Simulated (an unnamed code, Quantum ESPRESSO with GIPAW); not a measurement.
## KPF6: NMR parameters from first principles

The task is to compute the NMR parameters of KPF6 site by site.

Method: DFT, PBEsol, plane-wave PAW (pslibrary 1.0.0 recipes), scalar-relativistic, GIPAW; a patched development version of the program, in Quantum ESPRESSO with GIPAW 8.0dev (patched build).

**1. Starting point**

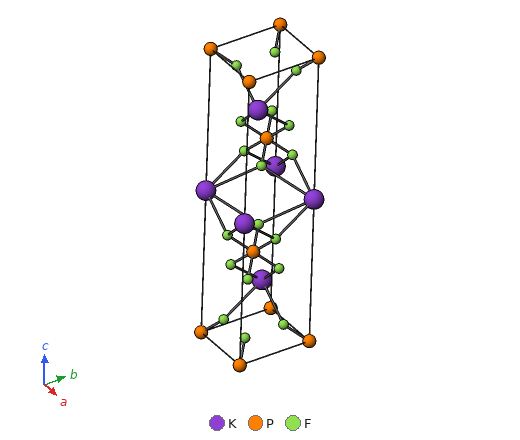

The starting structure, seen slightly off an axis (potassium purple, phosphorus orange, fluorine green). This picture shows the conventional cell, with its axes. Bonds to atoms that aren't drawn are left out. Some periodic images of atoms are drawn too.

The cell is a computed entry of the Materials Project; it need not be the form that is stable at ambient conditions.

This structure had its atoms relaxed beforehand (DFT, PBEsol, plane-wave PAW, default files (PAW set soft_2), scalar-relativistic, the unnamed code), starting from the database entry, since shieldings follow bond lengths closely.

**2. Ground state**

GIPAW is a response on top of the ground state, so the wavefunctions come first. Their errors pass straight into the induced current, hence the tight threshold. No empty states are asked for: the response is solved without them. The mesh has a spacing of 0.37 Å⁻¹ at most. The PAW files were made with ld1.x from the pslibrary 1.0.0 recipes, with GIPAW reconstruction switched on (the recipe of F slightly mended, as the packaged one fails to give a sound file).

scf.in

```
&control
  calculation = 'scf'
  prefix = 'x'
  outdir = './tmp/'
  pseudo_dir = './'
/
&system
  ibrav = 0
  nat = 8
  ntyp = 3
  ecutwfc = 55
  ecutrho = 330
  nbnd = 28
/
&electrons
  conv_thr = 1.0d-10
  mixing_beta = 0.7
  electron_maxstep = 100
/
ATOMIC_SPECIES
  K 39.098 K.pbesol-spn-kjpaw_psl.1.0.0-gipaw.UPF
  P 30.974 P.pbesol-n-kjpaw_psl.1.0.0-gipaw.UPF
  F 18.998 F.pbesol-n-kjpaw_psl.1.0.0-gipaw.UPF
CELL_PARAMETERS angstrom
  2.57338440 1.48574418 4.67002581
  -2.57338440 1.48574418 4.67002581
  0.00000000 -2.97148835 4.67002581
ATOMIC_POSITIONS crystal
  K 0.50000000 0.50000000 0.50000000
  P 0.00000000 -0.00000000 0.00000000
  F 0.08168095 0.63591279 0.08168095
  F 0.08168095 0.08168095 0.63591279
  F 0.63591279 0.08168095 0.08168095
  F 0.36408721 0.91831905 0.91831905
  F 0.91831905 0.91831905 0.36408721
  F 0.91831905 0.36408721 0.91831905
K_POINTS automatic
  4 4 4 0 0 0
```

Run with:

```bash
$ mpirun -np 4 pw.x -nk 4 -in scf.in > scf.out
```

Log:

```text
using ibrav=0 with symmetry is DISCOURAGED, use correct ibrav instead

     bravais-lattice index     =            0
     lattice parameter (alat)  =      10.4601  a.u.
     unit-cell volume          =     722.9626 (a.u.)^3
     number of atoms/cell      =            8
     number of atomic types    =            3
     number of electrons       =        56.00
     number of Kohn-Sham states=           28
     kinetic-energy cutoff     =      55.0000  Ry
     charge density cutoff     =     330.0000  Ry
     scf convergence threshold =      1.0E-10
     mixing beta               =       0.7000
     number of iterations used =            8  plain     mixing
     Exchange-correlation= SLA-PW-PSX-PSC
                           (   1   4  10   8   0   0   0)
[...]
K                 9.00    39.09800     K ( 1.00)
     P                 5.00    30.97400     P ( 1.00)
     F                 7.00    18.99800     F ( 1.00)

     12 Sym. Ops., with inversion, found
[...]
number of k points=    13
[...]
Dense  grid:    73167 G-vectors     FFT dimensions: (  64,  64,  64)

     Smooth grid:    39839 G-vectors     FFT dimensions: (  50,  50,  50)

     Check: negative core charge=   -0.000003

     Initial potential from superposition of free atoms

     starting charge      55.9813, renormalised to      56.0000
     Starting wfcs are   36 randomized atomic wfcs

     Self-consistent Calculation

     iteration #  1     ecut=    55.00 Ry     beta= 0.70
     Davidson diagonalization with overlap
     ethr =  1.00E-02,  avg # of iterations =  2.0

     total energy              =    -518.66594981 Ry
     estimated scf accuracy    <       0.76617993 Ry

     iteration #  2     ecut=    55.00 Ry     beta= 0.70
     Davidson diagonalization with overlap
     ethr =  1.37E-03,  avg # of iterations =  4.8

     total energy              =    -518.92322896 Ry
     estimated scf accuracy    <       0.59331191 Ry

     iteration #  3     ecut=    55.00 Ry     beta= 0.70
     Davidson diagonalization with overlap
     ethr =  1.06E-03,  avg # of iterations =  2.8

     total energy              =    -519.02030846 Ry
     estimated scf accuracy    <       0.00888414 Ry

[...]
total energy              =    -519.02815237 Ry
[...]
iteration #  9     ecut=    55.00 Ry     beta= 0.70
     Davidson diagonalization with overlap
     ethr =  2.04E-11,  avg # of iterations =  4.8

     total energy              =    -519.02815238 Ry
     estimated scf accuracy    <          5.2E-09 Ry

     iteration # 10     ecut=    55.00 Ry     beta= 0.70
     Davidson diagonalization with overlap
     ethr =  9.35E-12,  avg # of iterations =  3.7

     End of self-consistent calculation
     [one-electron energies left out]

!    total energy              =    -519.02815238 Ry
     total all-electron energy =     -3081.572238 Ry
     estimated scf accuracy    <          3.8E-11 Ry

     The total energy is the sum of the following terms:
     one-electron contribution =    -193.83510462 Ry
     hartree contribution      =     128.45957591 Ry
     xc contribution           =     -72.70715190 Ry
     ewald contribution        =    -221.96257594 Ry
     one-center paw contrib.   =    -158.98289583 Ry

     convergence has been achieved in  10 iterations
[...]
JOB DONE.
```

It converged in 10 cycles to an estimated accuracy of 4e-11 Ry, on 13 irreducible k-points.

**3. GIPAW: job nmr**

The job finds the current that a weak uniform field induces (applied as a long wave, q_gipaw) and the field that this current makes at each nucleus. On atoms with p or d valence electrons much of the paramagnetic part arises close to the nucleus, where the PAW partial waves rebuild the true states. pawproj makes the reconstruction use the PAW data sets' own projectors.

nmr.in

```
&inputgipaw
  job = 'nmr'
  prefix = 'x'
  tmp_dir = './tmp/'
  restart_mode = 'from_scratch'
  verbosity = 'low'
  q_gipaw = 0.01
  spline_ps = .true.
  conv_threshold = 1.0d-14
  use_nmr_macroscopic_shape = .false.
  pawproj(1) = .true.
  pawproj(2) = .true.
  pawproj(3) = .true.
/
```

Run with:

```bash
$ mpirun -np 4 gipaw.x -in nmr.in > nmr.out
```

Log:

```text
[banner, memory and clock lines left out]
[a note of our patched build left out]

     Parallelizing q-star over 1 images

     IMPORTANT: XC functional enforced from input :
     Exchange-correlation= PBESOL
                           (   1   4  10   8   0   0   0)
     Any further DFT definition will be discarded
     Please, verify this is what you really want

     Check: negative core charge=   -0.000003
[...]
projs nearly linearly dependent: l=0  n1,n2= 1, 2  s=  0.99583929
[...]
WARNING: some symmetry operations do not permute x, y and z, so the susceptibility and the shape term are
     wrong: all shieldings move alike (in wurtzite BN nosym gave 13 and 6 ppm more at 3 and 6 points an axis).
     Run pw.x with nosym, and raise the mesh until the susceptibility stays

     alpha_pv=     50.8990 eV

     spline_ps is .false., expect some extrapolation errors

     q-space interpolation up to    66.00 Rydberg

     GIPAW job: nmr
     NMR macroscopic correction: no
[...]
Computing the magnetic susceptibility     isolve=0    ethr=  0.1000E-13
     Starting from scratch
     k-point #    1 of    13      pool #  1
[...]
End of magnetic susceptibility calculation

     f-sum rule (1st term):
           -48.8754         -0.0000         -0.0000
             0.0000        -48.8754          0.0000
            -0.0000          0.0000        -48.8761

     f-sum rule (2nd term):
            -2.3638          0.0000          0.0000
            -0.0000         -2.3638          0.0000
             0.0000          0.0000         -2.3630

     f-sum rule (should be   -51.2226):
           -51.2392         -0.0000         -0.0000
             0.0000        -51.2392          0.0000
            -0.0000          0.0000        -51.2391

[... susceptibilities left out ...]
     Contributions to the NMR chemical shifts: -------------------------------

     Macroscopic shape contribution in ppm:                    0.00
             0.0000          0.0000          0.0000
             0.0000          0.0000          0.0000
             0.0000          0.0000          0.0000

     Core contribution in ppm:

     Atom  1  K   pos: (  0.000000  0.000000  1.265535)  core sigma:        1192.38
     Atom  2  P   pos: (  0.000000  0.000000  0.000000)  core sigma:         907.87
     Atom  3  F   pos: ( -0.257668  0.148764  0.674340)  core sigma:         305.83
     Atom  4  F   pos: ( -0.000000 -0.297529  0.674340)  core sigma:         305.83
     Atom  5  F   pos: (  0.257668  0.148764  0.674340)  core sigma:         305.83
     Atom  6  F   pos: ( -0.257668 -0.148764  1.856730)  core sigma:         305.83
     Atom  7  F   pos: ( -0.000000  0.297529  1.856730)  core sigma:         305.83
     Atom  8  F   pos: (  0.257668 -0.148764  1.856730)  core sigma:         305.83

     Bare contribution in ppm:

     Atom  1  K   pos: (  0.000000  0.000000  1.265535)  bare sigma:         127.66
[...]
Atom  2  P   pos: (  0.000000  0.000000  0.000000)  bare sigma:         -36.82
[...]
Atom  3  F   pos: ( -0.257668  0.148764  0.674340)  bare sigma:          73.41
[...]
Atom  4  F   pos: ( -0.000000 -0.297529  0.674340)  bare sigma:          73.41
[...]
Atom  5  F   pos: (  0.257668  0.148764  0.674340)  bare sigma:          73.41
[...]
Atom  6  F   pos: ( -0.257668 -0.148764  1.856730)  bare sigma:          73.41
[...]
Atom  7  F   pos: ( -0.000000  0.297529  1.856730)  bare sigma:          73.41
[...]
Atom  8  F   pos: (  0.257668 -0.148764  1.856730)  bare sigma:          73.41
[...]
Diamagnetic contribution in ppm:

     Atom  1  K   pos: (  0.000000  0.000000  1.265535)  dia sigma:          -3.49
[...]
Atom  2  P   pos: (  0.000000  0.000000  0.000000)  dia sigma:          -1.93
[...]
Atom  3  F   pos: ( -0.257668  0.148764  0.674340)  dia sigma:          43.13
[...]
Atom  4  F   pos: ( -0.000000 -0.297529  0.674340)  dia sigma:          43.13
[...]
Atom  5  F   pos: (  0.257668  0.148764  0.674340)  dia sigma:          43.13
[...]
Atom  6  F   pos: ( -0.257668 -0.148764  1.856730)  dia sigma:          43.13
[...]
Atom  7  F   pos: ( -0.000000  0.297529  1.856730)  dia sigma:          43.13
[...]
Atom  8  F   pos: (  0.257668 -0.148764  1.856730)  dia sigma:          43.13
[...]
Paramagnetic contribution in ppm:

     Atom  1  K   pos: (  0.000000  0.000000  1.265535)  para sigma:        -173.53
[...]
Atom  2  P   pos: (  0.000000  0.000000  0.000000)  para sigma:        -494.14
[...]
Atom  3  F   pos: ( -0.257668  0.148764  0.674340)  para sigma:          91.00
[...]
Atom  4  F   pos: ( -0.000000 -0.297529  0.674340)  para sigma:          91.00
[...]
Atom  5  F   pos: (  0.257668  0.148764  0.674340)  para sigma:          91.00
[...]
Atom  6  F   pos: ( -0.257668 -0.148764  1.856730)  para sigma:          91.00
[...]
Atom  7  F   pos: ( -0.000000  0.297529  1.856730)  para sigma:          91.00
[...]
Atom  8  F   pos: (  0.257668 -0.148764  1.856730)  para sigma:          91.00
[...]
Paramagnetic US occ-occ contribution in ppm:

     Atom  1  K   pos: (  0.000000  0.000000  1.265535)  para_oo sigma:          -0.47
[...]
Atom  2  P   pos: (  0.000000  0.000000  0.000000)  para_oo sigma:          -2.81
[...]
Atom  3  F   pos: ( -0.257668  0.148764  0.674340)  para_oo sigma:          -3.71
[...]
Atom  4  F   pos: ( -0.000000 -0.297529  0.674340)  para_oo sigma:          -3.71
[...]
Atom  5  F   pos: (  0.257668  0.148764  0.674340)  para_oo sigma:          -3.71
[...]
Atom  6  F   pos: ( -0.257668 -0.148764  1.856730)  para_oo sigma:          -3.71
[...]
Atom  7  F   pos: ( -0.000000  0.297529  1.856730)  para_oo sigma:          -3.71
[...]
Atom  8  F   pos: (  0.257668 -0.148764  1.856730)  para_oo sigma:          -3.71
[...]
Paramagnetic US L_R Q_R contribution in ppm:

     Atom  1  K   pos: (  0.000000  0.000000  1.265535)  para_lq sigma:         105.20
[...]
Atom  2  P   pos: (  0.000000  0.000000  0.000000)  para_lq sigma:          11.38
[...]
Atom  3  F   pos: ( -0.257668  0.148764  0.674340)  para_lq sigma:        -312.98
[...]
Atom  4  F   pos: ( -0.000000 -0.297529  0.674340)  para_lq sigma:        -312.98
[...]
Atom  5  F   pos: (  0.257668  0.148764  0.674340)  para_lq sigma:        -312.98
[...]
Atom  6  F   pos: ( -0.257668 -0.148764  1.856730)  para_lq sigma:        -312.98
[...]
Atom  7  F   pos: ( -0.000000  0.297529  1.856730)  para_lq sigma:        -312.98
[...]
Atom  8  F   pos: (  0.257668 -0.148764  1.856730)  para_lq sigma:        -312.98
[...]
Total NMR chemical shifts in ppm: ---------------------------------------
     (adopting the Simpson convention for anisotropy and asymmetry)-----------

     Atom  1  K   pos: (  0.000000  0.000000  1.265535)  Total sigma:        1247.75
          1249.6587          0.0000         -0.0000
            -0.0000       1249.6587          0.0000
            -0.0000          0.0000       1243.9295

     K       1    anisotropy:     -5.73    eta:    0.0000
[...]
Atom  2  P   pos: (  0.000000  0.000000  0.000000)  Total sigma:         383.55
           383.1040          0.0000          0.0000
            -0.0000        383.1040          0.0000
             0.0000          0.0000        384.4398

     P       2    anisotropy:      1.34    eta:    0.0000
[...]
Atom  3  F   pos: ( -0.257668  0.148764  0.674340)  Total sigma:         196.67
           228.2715        -55.4992        -80.8919
           -55.4992        164.1866         46.7029
           -80.2827         46.3512        197.5485

     F       3    anisotropy:    195.70    eta:    0.0109
[...]
Atom  4  F   pos: ( -0.000000 -0.297529  0.674340)  Total sigma:         196.67
[... its tensor is left out ...]
     Atom  5  F   pos: (  0.257668  0.148764  0.674340)  Total sigma:         196.67
[... its tensor is left out ...]
     Atom  6  F   pos: ( -0.257668 -0.148764  1.856730)  Total sigma:         196.67
[... its tensor is left out ...]
     Atom  7  F   pos: ( -0.000000  0.297529  1.856730)  Total sigma:         196.67
[... its tensor is left out ...]
     Atom  8  F   pos: (  0.257668 -0.148764  1.856730)  Total sigma:         196.67
[... its tensor is left out ...]
```

The f-sum rule is met to 0.017 of 51.2 (0.03 %). Converged shieldings require that this miss be small, but a small miss does not prove them. gipaw.x warns that with these symmetry operations the susceptibility and the shape term are unreliable; the other terms are not touched.

From the symmetric part of each tensor, with principal values σ11 ≤ σ22 ≤ σ33: σ_iso is their mean, the span is σ33 − σ11 and the skew 3(σ_iso − σ22)/span. (gipaw.x prints an anisotropy in another convention.)

```tsv
site	atom no.	atoms in cell	σ_iso (ppm)	span (ppm)	skew
K	1	1	1247.8	5.7	-1.00
P	2	1	383.5	1.3	1.00
F	3	6	196.7	196.4	0.99
```

The macroscopic shape term is switched off. For a spherical sample the valence susceptibility of this run would add about 7 ppm to every site, a rough estimate, since the susceptibility converges slowly and lacks part of the PAW terms, above all in hexagonal and trigonal cells. Differences within the crystal don't depend on it, but shieldings of different compounds can't be compared to better than a few ppm without it.

An axis of order three or more runs through K and P, so two principal values coincide and the skew is ±1. In this run the largest span is that of F (site symmetry m), with principal values 130.7, 132.1 and 327.1 ppm. On F the most shielded direction lies along its short bond to P: a field along the bond can't mix the bonding orbital with those across it, so the paramagnetic term is smallest there.

**4. Field gradients**

39K has a quadrupole moment, which couples to the field gradient and broadens the lines. The gradient is a property of the ground-state density and needs no response; it is taken from a second code that counts the whole PAW charge. C_Q = eQV_zz/h, with Q = 0.0603 barn for 39K.

This step: DFT, PBEsol, plane-wave PAW, default files (PAW set soft_2), scalar-relativistic, field gradients (unnamed code), on the same atoms.

input.yaml

```yaml
crystal:
  lattice:
    - [2.5733843991, 1.4857441756, 4.6700258133]
    - [-2.5733843991, 1.4857441756, 4.6700258133]
    - [0.0, -2.9714883511, 4.6700258133]
  atoms:
    - { symbol: K, position: [0.5, 0.5, 0.5] }
    - { symbol: P, position: [0.0, 0.0, 0.0] }
    - { symbol: F, position: [0.0816809517, 0.6359127938, 0.0816809517] }
    - { symbol: F, position: [0.0816809517, 0.0816809517, 0.6359127938] }
    - { symbol: F, position: [0.6359127938, 0.0816809517, 0.0816809517] }
    - { symbol: F, position: [0.3640872062, 0.9183190483, 0.9183190483] }
    - { symbol: F, position: [0.9183190483, 0.9183190483, 0.3640872062] }
    - { symbol: F, position: [0.9183190483, 0.3640872062, 0.9183190483] }
kpoints:
  mp_grid: { grid: [4, 4, 4] }
scf:
  occupations: { method: fixed }
hamiltonian:
  xc: pbesol
output:
  forces: false
  stress: false
  efg: { quadrupole_moments_barn: { K: 0.0603 } }
```

Run with:

```bash
$ dft run input.yaml --threads 4 --pin off --max-ram 8192MiB --backend cpu --events-out ev --progress --plain --runs-dir out
```

Log:

```text
[... set-up, SCF cycles and energies left out ...]
--- PAW observables at the nuclei: V_zz in 10²¹ V/m², potentials from the cell's mean, atoms counted from 1 ---
  atom   1  K  V_zz =    +1.018408   η = 0.0000   by run symmetry: allowed   C_q = +1.4849 MHz
  atom   2  P  V_zz =    -0.086247   η = 0.0000   by run symmetry: allowed
  atom   3  F  V_zz =   +18.145072   η = 0.0772   by run symmetry: allowed
  atom   4  F  V_zz =   +18.145072   η = 0.0772   by run symmetry: allowed
  atom   5  F  V_zz =   +18.145072   η = 0.0772   by run symmetry: allowed
  atom   6  F  V_zz =   +18.145072   η = 0.0772   by run symmetry: allowed
  atom   7  F  V_zz =   +18.145072   η = 0.0772   by run symmetry: allowed
  atom   8  F  V_zz =   +18.145072   η = 0.0772   by run symmetry: allowed
[the lines on potentials at the nuclei are left out]
```

Run time: 1 s. Hardware: 4 threads; peak memory 0.41 GiB; 3 s of CPU time.

The same from gipaw.x, job efg, which warns that it leaves out the neighbours' augmentation charge. V_zz in 10²¹ V/m²:

```tsv
site	unnamed code	gipaw.x	η_Q, first	η_Q, second
K	1.018	0.976	0.00	0.00
P	-0.086	-0.096	0.00	0.00
F	18.145	18.619	0.08	0.07
```

Among gradients over 0.05 the ratio is farthest from one on P, by 11 %; the first column is used below.

Among nuclei of half-integer spin the second-order effect is largest for 39K on K (spin 3/2, C_Q 1.48 MHz): at 9.4 T it moves the centre of gravity of the MAS line by -158 ppm from δ_iso, and by a quarter of that at twice the field, by δ_Q = −(3/40)(C_Q/ν0)²(1 + η²/3)[I(I+1) − 3/4]/[I²(2I−1)²] × 10⁶ ppm with ν0 = 18.7 MHz.

**5. NMR parameters by site**

Covalently bonded atoms count as neighbours within 1.18 times the sum of their radii. Otherwise a cation's neighbours lie within 1.2 times its shortest bond (1.3 for large cations, each anion's radius taken off where they differ), and an anion's are the cations that count it.

```tsv
site	atom no.	atoms in cell	surroundings	bonds (Å)	σ_iso (ppm)	C_Q (MHz)	η_Q
K	1	1	KF12	2.933	1247.8	1.48	0.00
P	2	1	PF6	1.623	383.5	-	-
F	3	6	bound to PK2	1.62 to 2.93	196.7	-	-
```

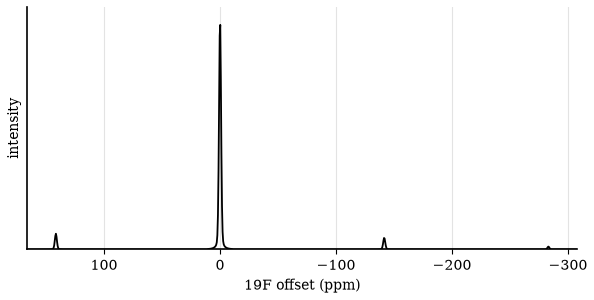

Simulated spectrum: 19F MAS at 40 kHz, 7.05 T (282.5 MHz), lines broadened by 2 ppm; the axis counts ppm from the isotropic position of F, as −Δσ; rigid lattice, with dipolar and J couplings left out. Lines over 1.5 % of the strongest (ppm: area): 141.6: 0.07, 0.0: 1.00, -141.6: 0.05. Spinning sidebands lie 141.6 ppm apart.

**6. Outcome**

| Item | Value |
| --- | --- |
| 31P shielding without shape term | 383.5 ppm |
| 19F shielding without shape term | 196.7 ppm |
| 39K shielding without shape term | 1247.8 ppm |
| 39K size of C_Q | 1.48 MHz |

In words: 31P has one site (PF6), with isotropic shielding 383.5 ppm (shape term left out). A shift needs a reference, δ = σ_ref − σ, fixed on measured compounds; for 31P of this kind at this level too few were at hand, or they scattered too widely about a line, so none is given. No sound run at another cutoff or mesh is at hand, so convergence rests on the f-sum rule and on experience with these files. Groups such as PF6 often reorient fast at room temperature, which averages anisotropies and couplings that this rigid-lattice calculation keeps whole. This build of gipaw.x prints that it is not audited and that its numbers are no references by themselves. It also reports spline_ps as false although the input sets it; why was not traced.

[Banner, clock, file and message-heading lines were taken out of the pw.x and gipaw.x logs.]

[Logs are printed without paths, hosts, clocks, repeated set-up lines and the standing remarks that a program may print on its own settings, such as how far it seeks lower states.]

[Hosts, paths, dates, database ids (printed as entryN), source tags and the programs' standing remarks are cut or masked in the printed files.]

[Where no reference line passes its bar on scatter, no shift is given, so a measured shift of this compound may stand uncompared.]
